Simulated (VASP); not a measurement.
# Native point defects of B2O, part 4 of 10

Which native defect is cheapest in B2O, and how does that change with the growth condition? The start is a cell from a database of measured crystal structures.

VASP 6.6.1, plane waves and PAW; the level of theory is named at each step.

So far. Step 4 (Reference B): The run ended after 5 ionic steps, 0.010 eV below its first step, once forces and stress met EDIFFG = -0.02. Step 4 (Reference B): Energy at zero smearing: -84.45414 eV.

## (5) Relaxing the atoms

This step: PBEsol, spin-polarised, with small moments to start from; plane waves and PAW (O) (VASP 6.6.1).

System of this step: O2. The cell holds 2 atoms: 2 O. Cell: a = 11.000 Å, b = 11.500 Å, c = 14.000 Å, α = 90.0°, β = 90.0°, γ = 90.0°. Vacuum lies along a, b and c.

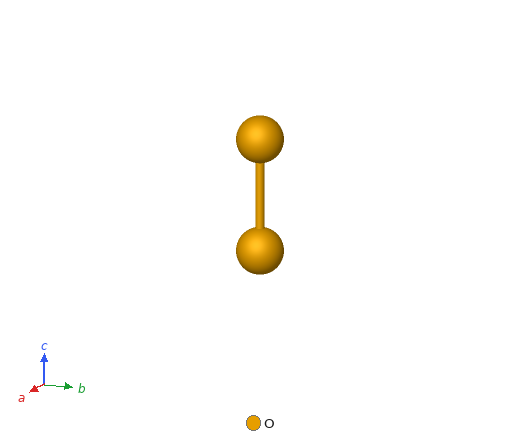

The cell of this step (oxygen orange).

The reference for O is the O2 molecule, relaxed in a box at the cutoff of the large cell.

INCAR

```
SYSTEM = O
PREC = Normal
ENCUT = 400
EDIFF = 1E-05
NELM = 120
ISMEAR = 0
SIGMA = 0.01
LREAL = Auto
ALGO = Fast
GGA = PS
NBANDS = 15
ISPIN = 2
MAGMOM = 1 1
LORBIT = 11
LWAVE = .FALSE.
LCHARG = .FALSE.
NCORE = 8
IBRION = 2
NSW = 20
ISIF = 2
EDIFFG = -0.03
POTIM = 0.4
MAXMIX = 40
ISYM = 0
```

POSCAR

```
O
1.0
   11.0000000000      0.0000000000      0.0000000000
    0.0000000000     11.5000000000      0.0000000000
    0.0000000000      0.0000000000     14.0000000000
O
2
Direct
    0.5000000000      0.5000000000      0.4567857100
    0.5000000000      0.5000000000      0.5432142900
```

KPOINTS

```
Automatic mesh
0
Gamma
1 1 1
0 0 0
```

PAW data sets: O (PBE family, release 64).

On the command line:

```bash
$ mpirun -np 8 vasp_gam
```

Log:

```text
[banner, memory and clock lines left out]
running    8 mpi-ranks, on    1 nodes
 distrk:  each k-point on    8 cores,    1 groups
 distr:  one band on    8 cores,    1 groups

 POSCAR found type information on POSCAR O
 POSCAR found :  1 types and       2 ions
 [... a notice as in an earlier step ...]

|                                                                             |
|               ----> ADVICE to this user running VASP <----                  |
|                                                                             |
|     You have a (more or less) 'small supercell' and for smaller cells       |
|     it is recommended to use the reciprocal-space projection scheme!        |
|     The real-space optimization is not efficient for small cells and it     |
|     is also less accurate ...                                               |
|     Therefore, set LREAL=.FALSE. in the INCAR file.                         |
|                                                                             |

 [... a notice as in an earlier step ...]

 LDA part: xc-table for (Slater+PW92), standard interpolation
 POSCAR, INCAR and KPOINTS ok, starting setup
 FFT: planning ... GRIDC
 FFT: planning ... GRID_SOFT
 FFT: planning ... GRID
 WAVECAR not read
 entering main loop
       N       E                     dE             d eps       ncg     rms          rms(c)
DAV:   1     0.135200423499E+03    0.13520E+03   -0.23873E+03    76   0.336E+02
DAV:   2     0.356628821778E+02   -0.99538E+02   -0.95670E+02   113   0.692E+01
DAV:   3    -0.789963185205E+01   -0.43563E+02   -0.42669E+02   112   0.720E+01
DAV:   4    -0.101600146056E+02   -0.22604E+01   -0.22564E+01    60   0.184E+01
DAV:   5    -0.102163770093E+02   -0.56362E-01   -0.56354E-01    96   0.258E+00    0.640E+00
RMM:   6    -0.985832157377E+01    0.35806E+00   -0.91792E-01    60   0.635E+00    0.309E+00
RMM:   7    -0.102204826924E+02   -0.36216E+00   -0.18781E-01    60   0.294E+00    0.156E+00
RMM:   8    -0.102247382056E+02   -0.42555E-02   -0.17609E-01    60   0.244E+00    0.390E-01
RMM:   9    -0.102373441979E+02   -0.12606E-01   -0.18042E-02    61   0.802E-01    0.235E-01
RMM:  10    -0.102390279709E+02   -0.16838E-02   -0.46345E-03    60   0.449E-01    0.940E-02
RMM:  11    -0.102392442936E+02   -0.21632E-03   -0.72362E-04    61   0.143E-01    0.324E-02
RMM:  12    -0.102393387860E+02   -0.94492E-04   -0.35432E-04    62   0.949E-02    0.219E-02
RMM:  13    -0.102394718852E+02   -0.13310E-03   -0.55899E-05    58   0.418E-02    0.626E-03
RMM:  14    -0.102395158116E+02   -0.43926E-04   -0.12495E-05    52   0.177E-02    0.378E-03
RMM:  15    -0.102396038099E+02   -0.87998E-04   -0.55518E-06    48   0.113E-02    0.252E-03
RMM:  16    -0.102396967683E+02   -0.92958E-04   -0.51367E-06    48   0.906E-03    0.212E-03
RMM:  17    -0.102397432825E+02   -0.46514E-04   -0.31440E-06    46   0.668E-03    0.153E-03
RMM:  18    -0.102397857433E+02   -0.42461E-04   -0.23708E-06    44   0.545E-03    0.103E-03
RMM:  19    -0.102398122647E+02   -0.26521E-04   -0.14633E-06    44   0.463E-03    0.583E-04
RMM:  20    -0.102398266232E+02   -0.14359E-04   -0.83433E-07    41   0.365E-03    0.537E-04
RMM:  21    -0.102398452508E+02   -0.18628E-04   -0.10323E-06    42   0.413E-03    0.391E-04
RMM:  22    -0.102398524147E+02   -0.71639E-05   -0.51680E-07    40   0.339E-03
   1 F= -.10239852E+02 E0= -.10239852E+02  d E =-.102399E+02  mag=     2.0000
 curvature:   0.00 expect dE= 0.000E+00 dE for cont linesearch  0.000E+00
 trial: gam= 0.00000 g(F)=  0.167E+00 g(S)=  0.000E+00 ort = 0.000E+00 (trialstep = 0.100E+01)
 search vector abs. value=  0.167E+00
 bond charge predicted
       N       E                     dE             d eps       ncg     rms          rms(c)
DAV:   1    -0.995699028586E+01    0.28285E+00   -0.39320E+01    88   0.407E+01    0.240E+00
RMM:   2    -0.991536232908E+01    0.41628E-01   -0.46766E-01    60   0.493E+00    0.854E-01
RMM:   3    -0.997259674941E+01   -0.57234E-01   -0.12569E-01    60   0.226E+00    0.537E-01
RMM:   4    -0.997419580915E+01   -0.15991E-02   -0.12205E-02    60   0.737E-01    0.193E-01
RMM:   5    -0.997704969915E+01   -0.28539E-02   -0.89343E-03    60   0.528E-01    0.101E-01
RMM:   6    -0.997846570165E+01   -0.14160E-02   -0.63657E-04    60   0.157E-01    0.510E-02
RMM:   7    -0.997935502051E+01   -0.88932E-03   -0.43998E-04    60   0.129E-01    0.123E-02
RMM:   8    -0.997952912255E+01   -0.17410E-03   -0.32776E-05    57   0.357E-02    0.735E-03
RMM:   9    -0.997961525812E+01   -0.86136E-04   -0.87258E-06    48   0.147E-02    0.417E-03
RMM:  10    -0.997967957948E+01   -0.64321E-04   -0.63744E-06    48   0.123E-02    0.180E-03
RMM:  11    -0.997970855819E+01   -0.28979E-04   -0.17211E-06    46   0.597E-03    0.119E-03
RMM:  12    -0.997972642894E+01   -0.17871E-04   -0.13433E-06    45   0.489E-03    0.620E-04
RMM:  13    -0.997973956908E+01   -0.13140E-04   -0.10918E-06    46   0.476E-03    0.976E-04
RMM:  14    -0.997974533725E+01   -0.57682E-05   -0.30509E-07    39   0.292E-03
   2 F= -.99797453E+01 E0= -.99797453E+01  d E =0.260107E+00  mag=     2.0000
[...]
3 F= -.10252931E+02 E0= -.10252931E+02  d E =-.130784E-01  mag=     2.0000
 curvature:  -0.11 expect dE=-0.196E-04 dE for cont linesearch -0.196E-04
 ZBRENT: interpolating
 opt :   0.1597  next Energy=   -10.252945 (dE=-0.131E-01)
 bond charge predicted
       N       E                     dE             d eps       ncg     rms          rms(c)
DAV:   1    -0.102529659083E+02   -0.40085E-04   -0.11075E-03    74   0.224E-01    0.127E-02
RMM:   2    -0.102529831364E+02   -0.17228E-04   -0.33773E-05    53   0.363E-02    0.470E-03
RMM:   3    -0.102529859603E+02   -0.28238E-05   -0.35123E-06    48   0.116E-02
   4 F= -.10252986E+02 E0= -.10252986E+02  d E =-.131335E-01  mag=     2.0000
 curvature:  -0.08 expect dE=-0.101E-05 dE for cont linesearch -0.101E-05
 trial: gam=-0.00864 g(F)=  0.127E-04 g(S)=  0.000E+00 ort = 0.146E-02 (trialstep = 0.832E+00)
 search vector abs. value=  0.107E-08
 reached required accuracy - stopping structural energy minimisation
```

The job ended after 15 s (8 MPI ranks of Intel Xeon 6975P-C (Granite Rapids), shared host; peak memory 1.5 GiB).

OUTCAR, selected parts (step 5):

```text
   k-points           NKPTS =      1   k-points in BZ     NKDIM =      1   number of bands    NBANDS=     15

   ENCUT  =  400.0 eV  29.40 Ry    5.42 a.u.  17.94 18.75 22.83*2*pi/ulx,y,z

   NELECT =      12.0000    total number of electrons

 E-fermi :  -6.7884

 spin component 1
 k-point     1 :       0.0000    0.0000    0.0000
  band No.  band energies     occupation
    ...
      3     -13.4558      1.00000
      4     -13.3150      1.00000
      5     -13.3134      1.00000
      6      -6.8513      1.00000
      7      -6.8495      1.00000
      8      -0.2400      0.00000
      9       0.4699      0.00000
     10       0.5645      0.00000
     11       0.8861      0.00000
     12       0.9751      0.00000
    ...

 spin component 2
 k-point     1 :       0.0000    0.0000    0.0000
  band No.  band energies     occupation
      1     -31.3501      1.00000
      2     -18.6815      1.00000
      3     -12.4011      1.00000
      4     -11.4960      1.00000
      5     -11.4951      1.00000
      6      -4.6183      0.00000
      7      -4.6173      0.00000
      8      -0.1526      0.00000
      9       0.5833      0.00000
     10       0.5991      0.00000
    ...

  Total       -1.5895029     -1.5512331     -1.1991483      0.0000063     -0.0000015     -0.0000051
  in kB       -1.4379817     -1.4033600     -1.0848381      0.0000057     -0.0000013     -0.0000047
  external PRESSURE =      -1.3087266 kB  Pullay stress =       0.0000000 kB

 POSITION                                       TOTAL-FORCE (eV/Angst)
 -----------------------------------------------------------------------------------
      5.50000      5.75000      6.38593         0.000006     -0.000001     -0.012825
      5.50000      5.75000      7.61407        -0.000006      0.000001      0.012825
 -----------------------------------------------------------------------------------
    total drift:                                0.000034     -0.000051     -0.000088

  FREE ENERGIE OF THE ION-ELECTRON SYSTEM (eV)
  ---------------------------------------------------
  free  energy   TOTEN  =       -10.2529859603 eV

  energy  without entropy=      -10.2529859603  energy(sigma->0) =      -10.25298596

 magnetization (x)
# of ion       s       p       d       tot
------------------------------------------
    1        0.009   0.804   0.000   0.813
    2        0.009   0.804   0.000   0.813
--------------------------------------------------
tot          0.018   1.608   0.000   1.626

[... 1 part as in an earlier step ...]

[... 7 further parts left out ...]
```

Step by step:

```
step  energy less that of the first step (eV)  largest force (eV/Å)
   1                                   0.0000                1.4710
   2                                   0.2601                5.1245
   3                                  -0.0131                0.0479
   4                                  -0.0131                0.0128
```

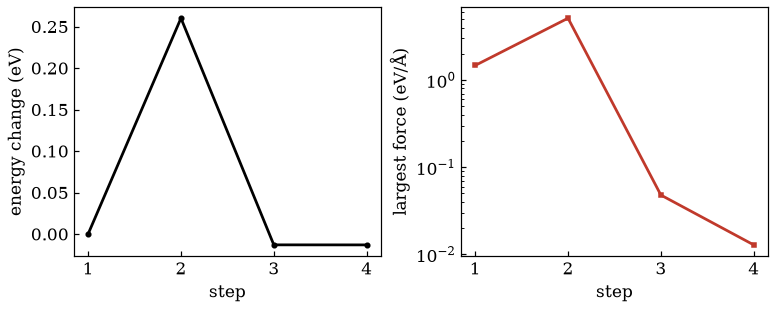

Energy and largest force along the relaxation.

The relaxed structure:

```xyz
2
Lattice="11.0000 0.0000 0.0000 0.0000 11.5000 0.0000 0.0000 0.0000 14.0000" Properties=species:S:1:pos:R:3
O     5.5000    5.7500    6.3859
O     5.5000    5.7500    7.6141
```

This step gave:

- electronic cycles: 47
- electrons: 12
- free energy (TOTEN): -10.25 eV
- moment of the cell, from the last line of the log: 2 μB
- gap between the highest filled and lowest empty level: 2.231 eV

Spin moment in the PAW sphere by atom:

```
atom  spin moment in the PAW sphere (μB)
  O1                               0.813
  O2                               0.813
```

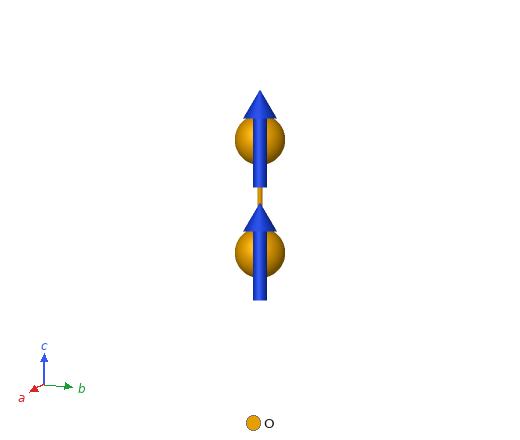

Spin moment in the PAW sphere as arrows, the longest 0.813 μB. Up and down stand for the sign. Arrows give size and sign along the axis of quantisation, drawn up and down the page.

The run ended after 4 ionic steps, 0.013 eV below its first step, once the forces on the free atoms met EDIFFG = -0.03.

Energy at zero smearing: -10.25299 eV.

(Continued in part 5 of 10.)

[Lines on the potential files, build, host, timing and source positions are cut from VASP's logs without a mark.]

[Logs are printed without paths, hosts, clocks, repeated set-up lines and the standing remarks that a program may print on its own settings, such as how far it seeks lower states.]

[Hosts, paths, dates, database ids (printed as entryN), source tags and the programs' standing remarks are cut or masked in the printed files.]

[Runs that stopped without an error message from VASP are left out.]

[In band tables of VASP the shares of atoms and orbitals are scaled to a sum of 1 inside the atoms' spheres.]
